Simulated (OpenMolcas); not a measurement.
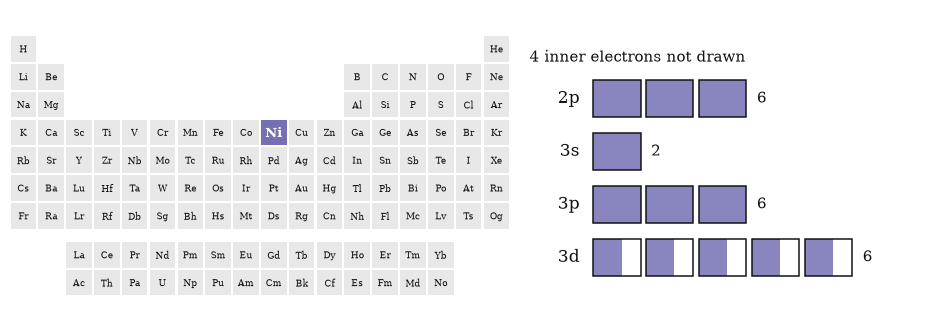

Left, the place of nickel in the periodic table; right, the outer shells of the leading configuration of the lowest level: a box for each of the 2l + 1 orbitals, shaded by the share of the shell that is filled, with the electron count at the right.

## Ni⁴⁺: multiconfigurational calculation

Ni⁴⁺, among 6 point charges of −1.5 e at 2.01 Å, octahedron (Oh), whose field is part of the energies. Computed at this level: state-averaged SS-CASPT2, IPEA shift 0.25, imaginary shift 0.1 hartree, closed shells 3s 3p correlated, active space 6 electrons in the shell 3d, basis ANO-RCC-VDZP, DKH2 scalar Hamiltonian, spin-orbit coupling by RASSI with atomic mean-field integrals (OpenMolcas).

**The input**
```
&GATEWAY
Coord
1

Ni 0.0 0.0 0.0
Basis=ANO-RCC-VDZP
Group=XYZ
NoMove
AngMom=0.0 0.0 0.0
AMFI
XField
3 Angstrom 0
2.010000 0.000000 0.000000 -1.500000
0.000000 2.010000 0.000000 -1.500000
0.000000 0.000000 2.010000 -1.500000
&SEWARD
&RASSCF
FileOrb=start.orb
Symmetry=1
Spin=5
nActEl=6 0 0
Inactive=3 6
Ras2=5 0
CIRoot=5 5 1
SDav=5
CIMx=300
Iter=120 100
PrWF=0.3
OrbListing=Nothing
MaxOrb=0
>>> COPY $Project.JobIph JOB001
&RASSCF
FileOrb=start.orb
Symmetry=1
Spin=3
nActEl=6 0 0
Inactive=3 6
Ras2=5 0
CIRoot=45 45 1
SDav=45
CIMx=300
Iter=120 100
PrWF=0.3
OrbListing=Nothing
MaxOrb=0
>>> COPY $Project.JobIph JOB002
&RASSCF
FileOrb=start.orb
Symmetry=1
Spin=1
nActEl=6 0 0
Inactive=3 6
Ras2=5 0
CIRoot=50 50 1
SDav=50
CIMx=300
Iter=120 100
PrWF=0.3
OrbListing=Nothing
MaxOrb=0
>>> COPY $Project.JobIph JOB003
&RASSI
NrOfJobIphs=3 5 45 50
1 2 3 4 5
1 2 3 4 5 6 7 8 9 10 11 12 13 14 15 16 17 18 19 20 21 22 23 24 25 26 27
28 29 30 31 32 33 34 35 36 37 38 39 40 41 42 43 44 45
1 2 3 4 5 6 7 8 9 10 11 12 13 14 15 16 17 18 19 20 21 22 23 24 25 26 27
28 29 30 31 32 33 34 35 36 37 38 39 40 41 42 43 44 45 46 47 48 49 50
IphNames
JOB001
JOB002
JOB003
EJob
SpinOrbit
DIPRint=1.0
SOCoupling=1000.0
Subsets=2
Property=9
'ANGMOM' 1 'ANGMOM' 2 'ANGMOM' 3 'MLTPL  1' 1 'MLTPL  1' 2 'MLTPL  1' 3
'AMFI' 1 'AMFI' 2 'AMFI' 3
SOProperty=3
'ANGMOM' 1 'ANGMOM' 2 'ANGMOM' 3
>>> COPY JOB001 $Project.JobIph
&CASPT2
Multistate=5 1 2 3 4 5
NoMult
Frozen=2 3
IPEA=0.25
Imaginary=0.1
MaxIter=60
WThr=0.0 0.3 0.05
PrWF=0.5
NoMix
>>> COPY JOB002 $Project.JobIph
&CASPT2
Multistate=45 1 2 3 4 5 6 7 8 9 10 11 12 13 14 15 16 17 18 19 20 21 22
23 24 25 26 27 28 29 30 31 32 33 34 35 36 37 38 39 40 41 42 43 44 45
NoMult
Frozen=2 3
IPEA=0.25
Imaginary=0.1
MaxIter=60
WThr=0.0 0.3 0.05
PrWF=0.5
NoMix
>>> COPY JOB003 $Project.JobIph
&CASPT2
Multistate=50 1 2 3 4 5 6 7 8 9 10 11 12 13 14 15 16 17 18 19 20 21 22
23 24 25 26 27 28 29 30 31 32 33 34 35 36 37 38 39 40 41 42 43 44 45 46
47 48 49 50
NoMult
Frozen=2 3
IPEA=0.25
Imaginary=0.1
MaxIter=60
WThr=0.0 0.3 0.05
PrWF=0.5
NoMix
```

The file start.orb holds starting orbitals from an earlier step. A driver script formed the levels outside the program, from RASSI's spin-orbit matrix and the CASPT2 energies (for multi-state variants, the effective Hamiltonian), averaged over the components of each term or state. The log and the time are those of the CASPT2 step.

Launched with:
```bash
OMP_NUM_THREADS=1 MOLCAS_MEM=1689 MOLCAS_PROJECT=a pymolcas a.inp > a.log  # once for each step of the input, in one work folder
```

**Output (extracts)**
```
--- CASPT2 ---
Orbital specifications:
      -----------------------

      Symmetry species                           1   2
                                                ag  au
      Frozen orbitals                            2   3
      Inactive orbitals                          1   3
      Active orbitals                            5   0
      Secondary orbitals                         7  13
      Deleted orbitals                           0   0
      Number of basis functions                 15  19
Type of calculation                        SS-CASPT2
      Fock operator                              state-specific
      IPEA shift                                 0.25
      Real shift                                 0.00
      Imaginary shift                            0.10
      The input orbitals will be transformed to quasi-canonical
Reference energy:       -1524.4830604112
      E2 (Non-variational):      -0.2947930440
      Shift correction:          -0.0000516083
      E2 (Variational):          -0.2948446523
      Total energy:           -1524.7779050635
      Residual norm:              0.0000004354
      Reference weight:           0.96508
      Contributions to the CASPT2 correlation energy
      Active & Virtual Only:         -0.0845274105
      One Inactive Excited:          -0.1469345750
      Two Inactive Excited:          -0.0633310585
Reference energy:       -1524.4830604112
      E2 (Non-variational):      -0.2947930115
      Shift correction:          -0.0000516073
      E2 (Variational):          -0.2948446188
      Total energy:           -1524.7779050300
      Residual norm:              0.0000004353
      Reference weight:           0.96508
      Contributions to the CASPT2 correlation energy
      Active & Virtual Only:         -0.0845273694
      One Inactive Excited:          -0.1469345843
      Two Inactive Excited:          -0.0633310578
::    CASPT2 Root  1     Total energy:  -1524.77790506
::    CASPT2 Root  2     Total energy:  -1524.77790503
::    CASPT2 Root  3     Total energy:  -1524.77790504
::    CASPT2 Root  4     Total energy:  -1524.76897451
::    CASPT2 Root  5     Total energy:  -1524.76897708
--- CASPT2 ---
Orbital specifications:
      -----------------------

      Symmetry species                           1   2
                                                ag  au
      Frozen orbitals                            2   3
      Inactive orbitals                          1   3
      Active orbitals                            5   0
      Secondary orbitals                         7  13
      Deleted orbitals                           0   0
      Number of basis functions                 15  19
Type of calculation                        SS-CASPT2
      Fock operator                              state-specific
      IPEA shift                                 0.25
      Real shift                                 0.00
      Imaginary shift                            0.10
      The input orbitals will be transformed to quasi-canonical
Reference energy:       -1524.3522931570
      E2 (Non-variational):      -0.2981132549
      Shift correction:          -0.0000510289
      E2 (Variational):          -0.2981642839
      Total energy:           -1524.6504574409
      Residual norm:              0.0000001561
      Reference weight:           0.96485
      Contributions to the CASPT2 correlation energy
      Active & Virtual Only:         -0.0835470544
      One Inactive Excited:          -0.1567594594
      Two Inactive Excited:          -0.0578067411
Reference energy:       -1524.3522931570
      E2 (Non-variational):      -0.2980710807
      Shift correction:          -0.0000510102
      E2 (Variational):          -0.2981220908
      Total energy:           -1524.6504152479
      Residual norm:              0.0000001562
      Reference weight:           0.96486
      Contributions to the CASPT2 correlation energy
      Active & Virtual Only:         -0.0835514277
      One Inactive Excited:          -0.1567126798
      Two Inactive Excited:          -0.0578069731
::    CASPT2 Root  1     Total energy:  -1524.65045744
::    CASPT2 Root  2     Total energy:  -1524.65041525
::    CASPT2 Root  3     Total energy:  -1524.65041996
::    CASPT2 Root  4     Total energy:  -1524.64838348
::    CASPT2 Root  5     Total energy:  -1524.64799347
::    CASPT2 Root  6     Total energy:  -1524.64798730
::    CASPT2 Root  7     Total energy:  -1524.64548968
::    CASPT2 Root  8     Total energy:  -1524.64566359
::    CASPT2 Root  9     Total energy:  -1524.64566004
::    CASPT2 Root 10     Total energy:  -1524.64335091
::    CASPT2 Root 11     Total energy:  -1524.64306827
::    CASPT2 Root 12     Total energy:  -1524.65035403
::    CASPT2 Root 13     Total energy:  -1524.65036472
::    CASPT2 Root 14     Total energy:  -1524.65038841
::    CASPT2 Root 15     Total energy:  -1524.63759304
::    CASPT2 Root 16     Total energy:  -1524.63755643
::    CASPT2 Root 17     Total energy:  -1524.63752228
::    CASPT2 Root 18     Total energy:  -1524.63666434
::    CASPT2 Root 19     Total energy:  -1524.63552347
::    CASPT2 Root 20     Total energy:  -1524.63550333
::    CASPT2 Root 21     Total energy:  -1524.63550890
::    CASPT2 Root 22     Total energy:  -1524.62119126
::    CASPT2 Root 23     Total energy:  -1524.62119130
::    CASPT2 Root 24     Total energy:  -1524.62119308
::    CASPT2 Root 25     Total energy:  -1524.61581339
::    CASPT2 Root 26     Total energy:  -1524.61591517
::    CASPT2 Root 27     Total energy:  -1524.61318232
::    CASPT2 Root 28     Total energy:  -1524.61317684
::    CASPT2 Root 29     Total energy:  -1524.61326526
::    CASPT2 Root 30     Total energy:  -1524.61218052
--- CASPT2 ---
Orbital specifications:
      -----------------------

      Symmetry species                           1   2
                                                ag  au
      Frozen orbitals                            2   3
      Inactive orbitals                          1   3
      Active orbitals                            5   0
      Secondary orbitals                         7  13
      Deleted orbitals                           0   0
      Number of basis functions                 15  19
Type of calculation                        SS-CASPT2
      Fock operator                              state-specific
      IPEA shift                                 0.25
      Real shift                                 0.00
      Imaginary shift                            0.10
      The input orbitals will be transformed to quasi-canonical
Reference energy:       -1524.2906854750
      E2 (Non-variational):      -0.2945051533
      Shift correction:          -0.0000473477
      E2 (Variational):          -0.2945525010
      Total energy:           -1524.5852379760
      Residual norm:              0.0000000709
      Reference weight:           0.96617
      Contributions to the CASPT2 correlation energy
      Active & Virtual Only:         -0.0820156672
      One Inactive Excited:          -0.1552369652
      Two Inactive Excited:          -0.0572525210
Reference energy:       -1524.2876190240
      E2 (Non-variational):      -0.2978492138
      Shift correction:          -0.0000501267
      E2 (Variational):          -0.2978993405
      Total energy:           -1524.5855183645
      Residual norm:              0.0000001049
      Reference weight:           0.96514
      Contributions to the CASPT2 correlation energy
      Active & Virtual Only:         -0.0826872111
      One Inactive Excited:          -0.1593884100
      Two Inactive Excited:          -0.0557735927
::    CASPT2 Root  1     Total energy:  -1524.58523798
::    CASPT2 Root  2     Total energy:  -1524.58551836
::    CASPT2 Root  3     Total energy:  -1524.58414098
::    CASPT2 Root  4     Total energy:  -1524.58552314
::    CASPT2 Root  5     Total energy:  -1524.58305673
::    CASPT2 Root  6     Total energy:  -1524.58295102
::    CASPT2 Root  7     Total energy:  -1524.58300999
::    CASPT2 Root  8     Total energy:  -1524.57819659
::    CASPT2 Root  9     Total energy:  -1524.57804692
::    CASPT2 Root 10     Total energy:  -1524.57832942
::    CASPT2 Root 11     Total energy:  -1524.57673551
::    CASPT2 Root 12     Total energy:  -1524.57673984
::    CASPT2 Root 13     Total energy:  -1524.57595795
::    CASPT2 Root 14     Total energy:  -1524.58107411
::    CASPT2 Root 15     Total energy:  -1524.57953811
::    CASPT2 Root 16     Total energy:  -1524.57848117
::    CASPT2 Root 17     Total energy:  -1524.57857081
::    CASPT2 Root 18     Total energy:  -1524.57651273
::    CASPT2 Root 19     Total energy:  -1524.57631057
::    CASPT2 Root 20     Total energy:  -1524.56924624
::    CASPT2 Root 21     Total energy:  -1524.56921459
::    CASPT2 Root 22     Total energy:  -1524.56927023
::    CASPT2 Root 23     Total energy:  -1524.55211586
::    CASPT2 Root 24     Total energy:  -1524.55038901
::    CASPT2 Root 25     Total energy:  -1524.55036779
::    CASPT2 Root 26     Total energy:  -1524.55039457
::    CASPT2 Root 27     Total energy:  -1524.54163431
::    CASPT2 Root 28     Total energy:  -1524.54163993
::    CASPT2 Root 29     Total energy:  -1524.50209881
::    CASPT2 Root 30     Total energy:  -1524.49947808
```

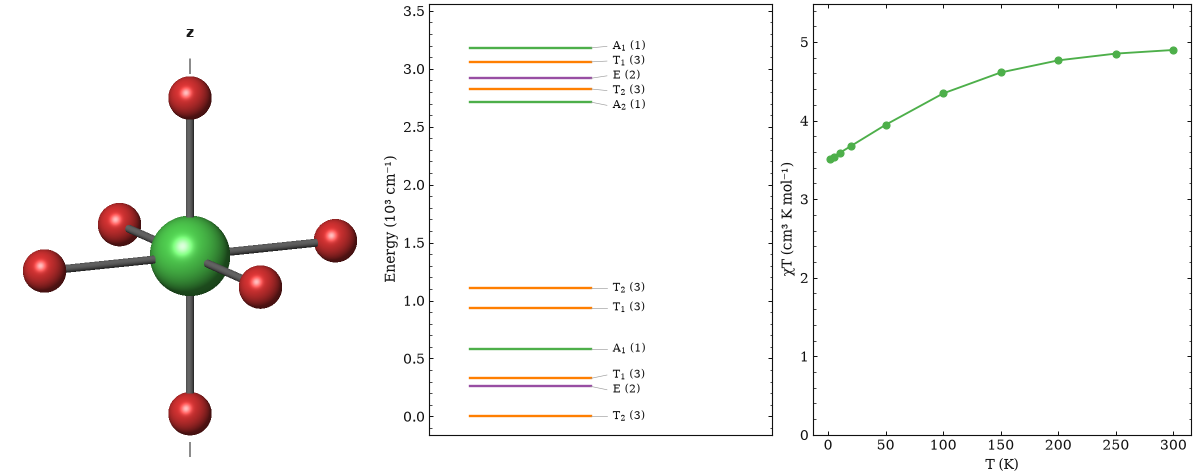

Ni⁴⁺ (3d⁶) among 6 point charges of −1.5 e at 2.01 Å, arranged as: octahedron (Oh), with its levels and susceptibility. Labels give the representation in O, Td, D4 or D3 as the site allows (double group for half-integer spin) where it could be assigned and, in brackets, the degeneracy; spin-free states, where drawn, share the zero of the spin-orbit levels. Powder susceptibility by Van Vleck's formula. The ground level is T₂, 3-fold degenerate, 100 % from states of spin multiplicity 5. The next level lies at 259 cm⁻¹ (E). χT is 3.52 cm³ K mol⁻¹ at 2 K and 4.90 at 300 K, an effective moment of 6.26 μB.

**Results in brief**

```
                                 quantity                                                     value
                                  outcome  converged; degenerate states are split by up to 313 cm⁻¹
      energy of the lowest spin-free term                                       −1524.77791 hartree
    energy of the lowest spin-orbit level                                       −1524.78158 hartree
                CASPT2 correlation energy                                           −0.2948 hartree
largest spread among components of a term                                                313.3 cm⁻¹
                  lowest reference weight                                                     0.956
                                 hardware                                 1 CPU thread, shared host
                                wall time                                                       6 s
```

**Notes**

The components of ³T2, which symmetry makes degenerate, are split by 313 cm⁻¹ in CASPT2, and those of 12 more by over 50 cm⁻¹. This is an artefact; the levels of such states rest on averages and are uncertain by about as much. To bear in mind: point charges lack covalency, field too small at true ligand charges; small active space favours high spin, ground spin may be wrong.

Run time: the OpenMolcas run behind this took 6 s on one thread (processor not recorded).
